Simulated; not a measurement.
# Gd2Sn2O7: the cost of one run

Method: DFT PBE+U (U_eff = 6 eV on Gd 4f), scalar-relativistic, plane waves, PAW.

## 1. The structure to begin with

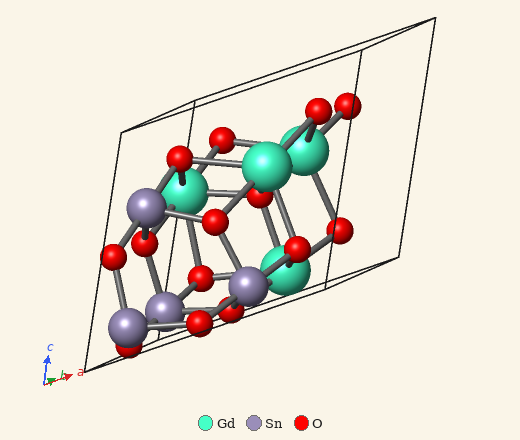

Start, viewed slightly off an axis; gadolinium teal, tin purple, oxygen red.

Structure file:

```
Gd Sn O
1.0
     0.00000    5.29273    5.29273
     5.29273    0.00000    5.29273
     5.29273    5.29273    0.00000
Gd Sn O
4 4 14
Direct
  0.62500 0.62500 0.62500
  0.12500 0.62500 0.62500
  0.62500 0.62500 0.12500
  0.62500 0.12500 0.62500
  0.12500 0.12500 0.12500
  0.62500 0.12500 0.12500
  0.12500 0.12500 0.62500
  0.12500 0.62500 0.12500
  0.50000 0.50000 0.50000
  0.75000 0.75000 0.75000
  0.78833 0.78833 0.21167
  0.03833 0.03833 0.46167
  0.21167 0.78833 0.21167
  0.21167 0.78833 0.78833
  0.78833 0.21167 0.21167
  0.78833 0.21167 0.78833
  0.21167 0.21167 0.78833
  0.46167 0.03833 0.03833
  0.03833 0.46167 0.46167
  0.46167 0.46167 0.03833
  0.46167 0.03833 0.46167
  0.03833 0.46167 0.03833
```

This cell comes from an earlier session at PBE+U (U_eff = 6 eV on Gd 4f): 13.479 Å³/atom at 0.06 GPa, on a 4×4×4 mesh.

## 2. Coarse mesh, to find the state of the open shells

The input, input.yaml:

```yaml
crystal:
  lattice:
    - [0.0, 5.2927336842, 5.2927336842]
    - [5.2927336842, 0.0, 5.2927336842]
    - [5.2927336842, 5.2927336842, 0.0]
  atoms:
    - { symbol: Gd, position: [0.625, 0.625, 0.625], spin: 7.0 }
    - { symbol: Gd, position: [0.125, 0.625, 0.625], spin: 7.0 }
    - { symbol: Gd, position: [0.625, 0.625, 0.125], spin: 7.0 }
    - { symbol: Gd, position: [0.625, 0.125, 0.625], spin: -7.0 }
    - { symbol: Sn, position: [0.125, 0.125, 0.125] }
    - { symbol: Sn, position: [0.625, 0.125, 0.125] }
    - { symbol: Sn, position: [0.125, 0.125, 0.625] }
    - { symbol: Sn, position: [0.125, 0.625, 0.125] }
    - { symbol: O, position: [0.5, 0.5, 0.5] }
    - { symbol: O, position: [0.75, 0.75, 0.75] }
    - { symbol: O, position: [0.7883301747, 0.7883301747, 0.2116698253] }
    - { symbol: O, position: [0.0383301747, 0.0383301747, 0.4616698253] }
    - { symbol: O, position: [0.2116698253, 0.7883301747, 0.2116698253] }
    - { symbol: O, position: [0.2116698253, 0.7883301747, 0.7883301747] }
    - { symbol: O, position: [0.7883301747, 0.2116698253, 0.2116698253] }
    - { symbol: O, position: [0.7883301747, 0.2116698253, 0.7883301747] }
    - { symbol: O, position: [0.2116698253, 0.2116698253, 0.7883301747] }
    - { symbol: O, position: [0.4616698253, 0.0383301747, 0.0383301747] }
    - { symbol: O, position: [0.0383301747, 0.4616698253, 0.4616698253] }
    - { symbol: O, position: [0.4616698253, 0.4616698253, 0.0383301747] }
    - { symbol: O, position: [0.4616698253, 0.0383301747, 0.4616698253] }
    - { symbol: O, position: [0.0383301747, 0.4616698253, 0.0383301747] }
basis:
  ecutwfc: 420
  ecutrho_ratio: 4
kpoints:
  mp_grid: { grid: [3, 3, 3] }
hamiltonian:
  xc: pbe
  hubbard: { sites: [{ species: Gd, l: f, u_eff: 6.0 }] }
scf:
  occupations: { method: gaussian, width: 0.05 }
output:
  forces: true
  stress: true
  eigenvalues: true
  populations: true
  hubbard: { sites: [{ species: Gd, l: f }] }
magnetization:
  spin_polarized: true
```

The run is started by

```bash
> dft run input.yaml --threads 8 --pin off --max-ram 22528MiB --backend cpu --events-out ev --progress --plain --runs-dir out
```

**Question.** How long does this run take on 8 threads of Intel Xeon at 2.70GHz, shared host, and how much memory does it need?

About 32 s, with a peak of 2.1 GiB.
